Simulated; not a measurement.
**Geometry relaxation of CH₅ClZn (part 1 of 2)**

CH₅ClZn, computed with RKS PBE0-D4/def2-TZVP.

The geometry is a transition state displaced along its imaginary mode. The reaction was set up to form Zn1–H5 and Cl2–H4 and to break Zn1–Cl2 and H4–H5 (atoms counted from 1 in the order of the input); sticks are drawn by distance alone. Figures and captions count atoms from 1; the log counts them from 0 in places.

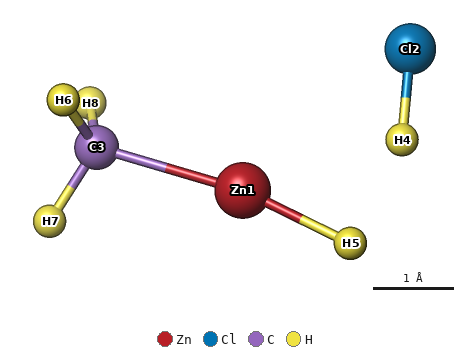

The structure as given in the input (ball-and-stick view, seen at a tilt; atoms are numbered from 1 in the order of the input). Sticks mark near contacts. Bond lengths as drawn: Cl–H 1.18 Å, C–H 1.08 to 1.10 Å, C–Zn 1.96 Å and H–Zn 1.55 Å.

Results in brief:

- outcome: converged
- total energy: −62049.3276 eV
- mean-field energy: −62049.2401 eV
- dispersion energy: −0.0875 eV
- SCF solution under orbital rotations: stable
- largest force (length of the vector) at the end: 0.005 eV/Å
- dipole moment: 2.45 D
- hardware: 4 threads of Arm Neoverse N1, 23 GiB of memory available, shared host
- wall time: 78 s (CPU time 4.8 min)
- peak memory: 0.36 GiB

Input:
```yaml
crystal:
  periodic: [false, false, false]
  atoms:
    - {symbol: Zn, position_ang: [0.659895, -0.124176, 0.095744]}
    - {symbol: Cl, position_ang: [0.151625, 0.823847, 2.638863]}
    - {symbol: C, position_ang: [-0.777436, -0.236854, -1.226478]}
    - {symbol: H, position_ang: [1.112750, 0.487844, 2.043238]}
    - {symbol: H, position_ang: [1.954689, -0.101245, 0.947559]}
    - {symbol: H, position_ang: [-1.376147, -1.128482, -1.044224]}
    - {symbol: H, position_ang: [-0.295445, -0.348192, -2.206531]}
    - {symbol: H, position_ang: [-1.429831, 0.627258, -1.248071]}
basis:
  gaussian: {orbitals: def2-TZVP}
hamiltonian: {xc: pbe0, dispersion: d4}
relax: {f_tol: 0.005, max_steps: 200}
```

Run as:
```bash
dft run in.yaml --threads 4 --pin off --events-out ev --progress --plain --max-ram 9574MiB
```

Output:
```
Functional definition: PBE0
  name "PBE0"
  cite "Adamo & Barone, J. Chem. Phys. 110, 6158 (1999) doi:10.1063/1.478522"
  cite "Perdew, Burke & Ernzerhof, Phys. Rev. Lett. 77, 3865 (1996) doi:10.1103/PhysRevLett.77.3865"
  parent pbe
  parameter a = 0.25
  parameter kappa = 0.804
  parameter beta = 0.06672455060314922
  exchange = (1 - a)*pbe_x(kappa = kappa, mu = beta*pi^2/3) + a*exact_x
  correlation = pbe_c(beta = beta)
1209 factors; their error is unknown
mean field evaluation 1: about -62041.1054 eV, gradient 6.4e1 eV
mean field evaluation 2: about -62033.0972 eV, gradient 9.8e1 eV
mean field evaluation 4: about -62048.5251 eV, gradient 5.9e0 eV
mean field evaluation 8: about -62048.5843 eV, gradient 4.4e-2 eV
mean field evaluation 16: about -62048.6991 eV, gradient 2.1e-5 eV
mean field -62048.69910898 eV, -2280.2476341363 hartree, gradient 2.1e-5 eV, S^2 0.000000; 0 other end points of the search recorded, 0 dependent functions left out
the calculation of the forces begins
reference -62048.69914163 eV, -2280.2476353360 hartree; 29, 29 occupied and 117, 117 virtual orbitals, 1209 factors
relax step   1: F+E_penalty+E_count = -62048.80429028 eV  Δ(F+E_penalty+E_count) = +0.000e0 eV  max|allowed force component| = 4.655e0 eV/Å  Δτ_max = 0.0000 Å  (26 SCF iters, accepted)
these checks for a lower state are left out or cut short: starts, cluster_reference, orbital_swaps, neighbouring_geometries, increment
1209 factors; their error is unknown
mean field -62049.12934890 eV, -2280.2634451618 hartree, gradient 8.9e-6 eV, S^2 0.000000; 0 other end points of the search recorded, 0 dependent functions left out
[... from here on the field's lines of each further geometry are left out, up to the last ...]
relax step   2: F+E_penalty+E_count = -62049.23133809 eV  Δ(F+E_penalty+E_count) = -4.270e-1 eV  max|allowed force component| = 1.373e0 eV/Å  Δτ_max = 0.1950 Å  (30 SCF iters, accepted)
relax step   3: F+E_penalty+E_count = -62049.28430613 eV  Δ(F+E_penalty+E_count) = -5.297e-2 eV  max|allowed force component| = 4.654e-1 eV/Å  Δτ_max = 0.1944 Å  (30 SCF iters, accepted)
relax step   4: F+E_penalty+E_count = -62049.29798256 eV  Δ(F+E_penalty+E_count) = -1.368e-2 eV  max|allowed force component| = 2.344e-1 eV/Å  Δτ_max = 0.0767 Å  (29 SCF iters, accepted)
relax step   5: F+E_penalty+E_count = -62049.31181288 eV  Δ(F+E_penalty+E_count) = -1.383e-2 eV  max|allowed force component| = 6.822e-2 eV/Å  Δτ_max = 0.0918 Å  (29 SCF iters, accepted)
relax step   6: F+E_penalty+E_count = -62049.31204873 eV  Δ(F+E_penalty+E_count) = -2.359e-4 eV  max|allowed force component| = 3.328e-1 eV/Å  Δτ_max = 0.1950 Å  (29 SCF iters, accepted)
relax step   7: F+E_penalty+E_count = -62049.32216799 eV  Δ(F+E_penalty+E_count) = -1.012e-2 eV  max|allowed force component| = 7.747e-2 eV/Å  Δτ_max = 0.2000 Å  (29 SCF iters, accepted)
relax step   8: F+E_penalty+E_count = -62049.32255786 eV  Δ(F+E_penalty+E_count) = -3.899e-4 eV  max|allowed force component| = 6.482e-2 eV/Å  Δτ_max = 0.0102 Å  (31 SCF iters, accepted)
relax step   9: F+E_penalty+E_count = -62049.32322731 eV  Δ(F+E_penalty+E_count) = -6.695e-4 eV  max|allowed force component| = 7.981e-2 eV/Å  Δτ_max = 0.0408 Å  (29 SCF iters, accepted)
relax step  10: F+E_penalty+E_count = -62049.32017813 eV  Δ(F+E_penalty+E_count) = +3.049e-3 eV  max|allowed force component| = 3.658e-1 eV/Å  Δτ_max = 0.1955 Å  (29 SCF iters, rejected (line search))
relax step  11: F+E_penalty+E_count = -62049.32477245 eV  Δ(F+E_penalty+E_count) = -1.545e-3 eV  max|allowed force component| = 1.320e-2 eV/Å  Δτ_max = 0.0801 Å  (28 SCF iters, accepted)
relax step  12: F+E_penalty+E_count = -62049.32526611 eV  Δ(F+E_penalty+E_count) = -4.937e-4 eV  max|allowed force component| = 1.151e-1 eV/Å  Δτ_max = 0.0977 Å  (29 SCF iters, accepted)
relax step  13: F+E_penalty+E_count = -62049.32551203 eV  Δ(F+E_penalty+E_count) = -2.459e-4 eV  max|allowed force component| = 8.652e-2 eV/Å  Δτ_max = 0.0305 Å  (29 SCF iters, accepted)
relax step  14: F+E_penalty+E_count = -62049.32659318 eV  Δ(F+E_penalty+E_count) = -1.081e-3 eV  max|allowed force component| = 8.954e-3 eV/Å  Δτ_max = 0.0619 Å  (29 SCF iters, accepted)
relax step  15: F+E_penalty+E_count = -62049.32676131 eV  Δ(F+E_penalty+E_count) = -1.681e-4 eV  max|allowed force component| = 4.137e-3 eV/Å  Δτ_max = 0.0232 Å  (30 SCF iters, accepted)
relax step  16: F+E_penalty+E_count = -62049.32574323 eV  Δ(F+E_penalty+E_count) = +1.018e-3 eV  max|allowed force component| = 2.413e-1 eV/Å  Δτ_max = 0.1973 Å  (28 SCF iters, rejected (line search))
relax step  17: F+E_penalty+E_count = -62049.32698390 eV  Δ(F+E_penalty+E_count) = -2.226e-4 eV  max|allowed force component| = 3.663e-2 eV/Å  Δτ_max = 0.0969 Å  (28 SCF iters, accepted)
relax step  18: F+E_penalty+E_count = -62049.32611297 eV  Δ(F+E_penalty+E_count) = +8.709e-4 eV  max|allowed force component| = 1.699e-1 eV/Å  Δτ_max = 0.0967 Å  (29 SCF iters, rejected (line search))
relax step  19: F+E_penalty+E_count = -62049.32717421 eV  Δ(F+E_penalty+E_count) = -1.903e-4 eV  max|allowed force component| = 7.679e-2 eV/Å  Δτ_max = 0.0471 Å  (29 SCF iters, accepted)
relax step  20: F+E_penalty+E_count = -62049.32653597 eV  Δ(F+E_penalty+E_count) = +6.382e-4 eV  max|allowed force component| = 1.490e-1 eV/Å  Δτ_max = 0.0488 Å  (29 SCF iters, rejected (line search))
relax step  21: F+E_penalty+E_count = -62049.32750047 eV  Δ(F+E_penalty+E_count) = -3.263e-4 eV  max|allowed force component| = 1.813e-3 eV/Å  Δτ_max = 0.0187 Å  (30 SCF iters, accepted)
relax step  22: F+E_penalty+E_count = -62049.32753836 eV  Δ(F+E_penalty+E_count) = -3.789e-5 eV  max|allowed force component| = 4.555e-3 eV/Å  Δτ_max = 0.0224 Å  (30 SCF iters, accepted)
relax step  23: F+E_penalty+E_count = -62049.32756668 eV  Δ(F+E_penalty+E_count) = -2.832e-5 eV  max|allowed force component| = 9.702e-3 eV/Å  Δτ_max = 0.0204 Å  (30 SCF iters, accepted)
relax step  24: F+E_penalty+E_count = -62049.32759260 eV  Δ(F+E_penalty+E_count) = -2.592e-5 eV  max|allowed force component| = 1.376e-2 eV/Å  Δτ_max = 0.0289 Å  (29 SCF iters, accepted)
relax step  25: F+E_penalty+E_count = -62049.32760245 eV  Δ(F+E_penalty+E_count) = -9.844e-6 eV  max|allowed force component| = 1.249e-2 eV/Å  Δτ_max = 0.0052 Å  (23 SCF iters, accepted)
the calculation of the forces begins
reference -62049.24011449 eV, -2280.2675157221 hartree; 29, 29 occupied and 117, 117 virtual orbitals, 1209 factors
relax step  26: F+E_penalty+E_count = -62049.32760715 eV  Δ(F+E_penalty+E_count) = -4.700e-6 eV  max|allowed force component| = 4.509e-3 eV/Å  Δτ_max = 0.0148 Å  (30 SCF iters, accepted)
1209 factors; their error is unknown
mean field evaluation 192: about -62049.1250 eV, gradient 2.2e-1 eV
```

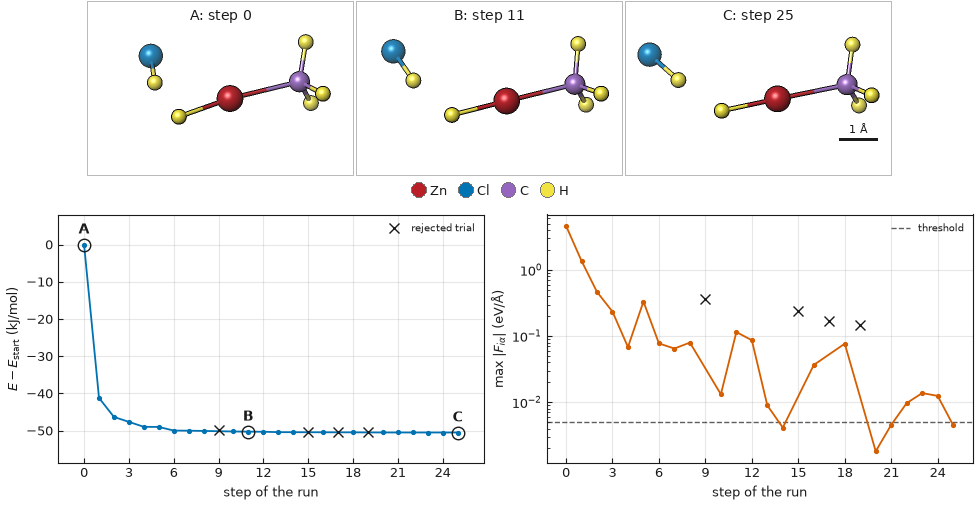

Frames of the relaxation (ball-and-stick view, seen at an oblique angle) above the curves, on which the letters mark them (the first geometry is step 0 here and step 1 in the log).

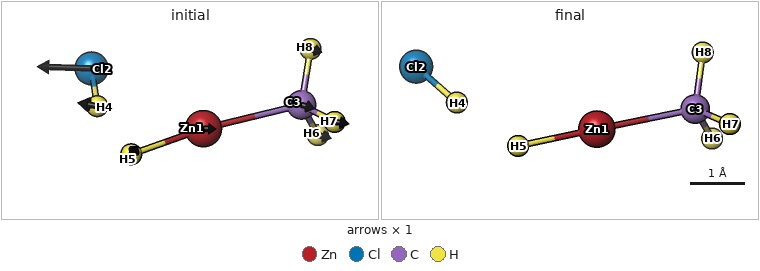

Before (left) and after (right) the relaxation, at one scale (ball-and-stick view, seen at an oblique angle). The black arrows give the displacements, at true length. The largest move after the best rigid fit is that of Cl2, 1.04 Å. By element the largest moves are Cl 1.04 Å, H 0.41 Å, C 0.28 Å, Zn 0.26 Å. Among the contacts that change: Cl2–H4 1.180 → 1.299 Å, Zn1–C3 1.956 → 1.935 Å, C3–H8 1.083 → 1.092 Å, C3–H7 1.098 → 1.092 Å. Among the angles that change: C3–Zn1–H5 170.4° → 179.2°, Zn1–C3–H7 106.7° → 110.9°, Zn1–C3–H8 114.2° → 110.7°. Over 25 geometry steps the energy falls by 50.5 kJ/mol. The largest force component goes from 4.7 to 0.0045 eV/Å. The line search rejected the trial steps at points 9, 15, 17, 19 (counted from 0) and went back. (Atoms are counted from 1 in the order of the input.)

```
mean field -62049.24008070 eV, -2280.2675144802 hartree, gradient 2.9e-5 eV, S^2 0.000000; 1 other end points of the search recorded, 0 dependent functions left out
the calculation of the forces begins
reference -62049.24011449 eV, -2280.2675157221 hartree; 29, 29 occupied and 117, 117 virtual orbitals, 1209 factors
Total energy: -62049.32764094 eV, -2280.2707322596 hartree
Atom 0 at     0.569492    -0.165859    -0.134456 Å, force     0.000326     0.000627     0.001286 eV/Å
Atom 1 at     0.608963     1.049562     3.538829 Å, force     0.001840    -0.001733    -0.004509 eV/Å
Atom 2 at    -0.794709    -0.329714    -1.497135 Å, force     0.002632    -0.001499     0.001241 eV/Å
Atom 3 at     1.143106     0.574976     2.454158 Å, force    -0.001585     0.001491     0.004420 eV/Å
Atom 4 at     1.680143    -0.041770     0.947123 Å, force     0.000024     0.000228     0.000249 eV/Å
Atom 5 at    -1.408861    -1.216872    -1.325465 Å, force    -0.002026    -0.000796     0.000372 eV/Å
Atom 6 at    -0.346476    -0.413575    -2.489895 Å, force     0.000973    -0.000258    -0.003806 eV/Å
Atom 7 at    -1.451559     0.543252    -1.493059 Å, force    -0.002183     0.001940     0.000746 eV/Å
Dipole moment:     0.014526    -0.163990    -0.482933 e Å
```

Trajectory as extended XYZ (Å, eV, eV/Å), 26 frames, from step=1 to step=26:
```
8
Properties=species:S:1:pos:R:3:forces:R:3 step=1 energy=-62048.80429
Zn    0.6599   -0.1242    0.0957   -0.3100  -0.1471  -0.8837
Cl    0.1516    0.8238    2.6389   -4.6547   1.7593   3.1333
C    -0.7774   -0.2369   -1.2265    0.5643  -0.2575   0.0381
H     1.1127    0.4878    2.0432    4.3163  -1.3650  -2.1308
H     1.9547   -0.1012    0.9476    0.4604  -0.1911  -0.2765
H    -1.3761   -1.1285   -1.0442   -0.1004  -0.0644   0.0036
H    -0.2954   -0.3482   -2.2065   -0.1663   0.0401   0.0696
H    -1.4298    0.6273   -1.2481   -0.1097   0.2257   0.0463
8
Properties=species:S:1:pos:R:3:forces:R:3 step=2 energy=-62049.23134
Zn    0.7043   -0.1448    0.0250    0.0225  -0.1066  -0.3925
Cl    0.0302    0.8935    2.7276   -1.3730   0.5068   0.7383
C    -0.7697   -0.2488   -1.2405    0.1956  -0.0710   0.0526
H     1.1020    0.5197    2.1955    1.3704  -0.4324  -0.5030
H     2.0637   -0.1685    0.8005   -0.0586   0.0341   0.0707
H    -1.3818   -1.1311   -1.0437   -0.0372  -0.0046  -0.0028
H    -0.3367   -0.3512   -2.2414   -0.1071   0.0223   0.0189
H    -1.4118    0.6311   -1.2229   -0.0127   0.0515   0.0178
8
Properties=species:S:1:pos:R:3:forces:R:3 step=3 energy=-62049.28431
Zn    0.7193   -0.1564   -0.0321    0.1541  -0.0573  -0.0987
Cl   -0.0147    0.9460    2.7203    0.4278  -0.1495  -0.0493
C    -0.7733   -0.2599   -1.2655    0.0395   0.0060   0.0018
H     1.1734    0.5099    2.3760   -0.4654   0.1787   0.0854
H     2.0702   -0.1727    0.7638   -0.0872   0.0168   0.0438
H    -1.3853   -1.1421   -1.0628   -0.0099   0.0132  -0.0039
H    -0.3745   -0.3478   -2.2813   -0.0859   0.0120   0.0146
H    -1.4151    0.6229   -1.2182    0.0270  -0.0198   0.0064
8
Properties=species:S:1:pos:R:3:forces:R:3 step=4 energy=-62049.29798
Zn    0.7324   -0.1685   -0.0514    0.1113  -0.0589  -0.1259
Cl   -0.0025    0.9591    2.7950    0.2344  -0.0874  -0.0549
C    -0.7685   -0.2648   -1.2768    0.0368   0.0020   0.0213
H     1.1458    0.5248    2.3576   -0.2340   0.0968   0.0668
H     2.0706   -0.1784    0.7610   -0.0998   0.0340   0.0682
H    -1.3842   -1.1432   -1.0688   -0.0082   0.0102   0.0006
H    -0.3893   -0.3502   -2.2996   -0.0529   0.0089   0.0147
H    -1.4043    0.6211   -1.2168    0.0125  -0.0056   0.0092
8
Properties=species:S:1:pos:R:3:forces:R:3 step=5 energy=-62049.31181
Zn    0.7883   -0.2063   -0.1136   -0.0581   0.0199   0.0554
Cl   -0.0085    0.9415    2.8243    0.0090   0.0177   0.0376
C    -0.7565   -0.2696   -1.2816    0.0096  -0.0191  -0.0176
H     1.1229    0.5609    2.3241   -0.0253  -0.0115  -0.0157
H     2.0472   -0.1708    0.8067    0.0151  -0.0023  -0.0306
H    -1.3852   -1.1348   -1.0547    0.0305   0.0043   0.0059
H    -0.4347   -0.3479   -2.3215   -0.0297  -0.0118  -0.0682
H    -1.3735    0.6271   -1.1835    0.0488   0.0030   0.0334
8
Properties=species:S:1:pos:R:3:forces:R:3 step=6 energy=-62049.31205
Zn    0.7957   -0.2224   -0.1532   -0.0773   0.0153  -0.0120
Cl    0.0390    0.9962    3.0054    0.3328  -0.1339  -0.2160
C    -0.7520   -0.2842   -1.3217    0.0240  -0.0206  -0.0477
H     1.0824    0.5711    2.3445   -0.2900   0.1088   0.1770
H     2.0388   -0.1724    0.7848   -0.0348   0.0204   0.0290
H    -1.3829   -1.1449   -1.0836    0.0211   0.0047   0.0069
H    -0.4616   -0.3600   -2.3737    0.0023   0.0029   0.0500
H    -1.3592    0.6167   -1.2024    0.0218   0.0024   0.0128
```
